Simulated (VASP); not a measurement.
# ZnS and ZnSe side by side

ZnS and ZnSe in one structure type (F4̄3m), both calculated in VASP with the TB-mBJ functional. They differ in one element alone, S and Se, which stand in one column of the periodic table. Each panel has its zero at its own valence-band top.

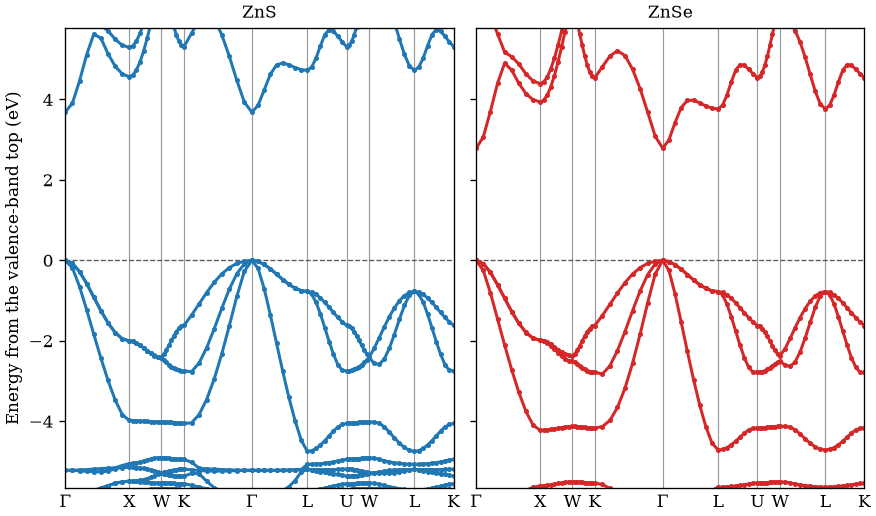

```
compound  a (Å)  gap on the path (eV)    kind  valence top  conduction bottom
     ZnS   5.41                  3.68  direct            Γ                  Γ
    ZnSe   5.67                  2.79  direct            Γ                  Γ
```

From ZnS to ZnSe the gap falls, from 3.68 to 2.79 eV. Both gaps are direct on this path. Spin–orbit coupling is left out, which matters most for the heaviest of them.

Wall times of the underlying runs (VASP, SCF and bands, TB-mBJ, 2 atoms, cutoff 350 eV), all on 4 MPI ranks of Intel Xeon 6975P-C (Granite Rapids), shared host:

| formula | k-mesh | wall time |
| --- | --- | --- |
| ZnS | 8×8×8 | 15 s |
| ZnSe | 6×6×6 | 11 s |
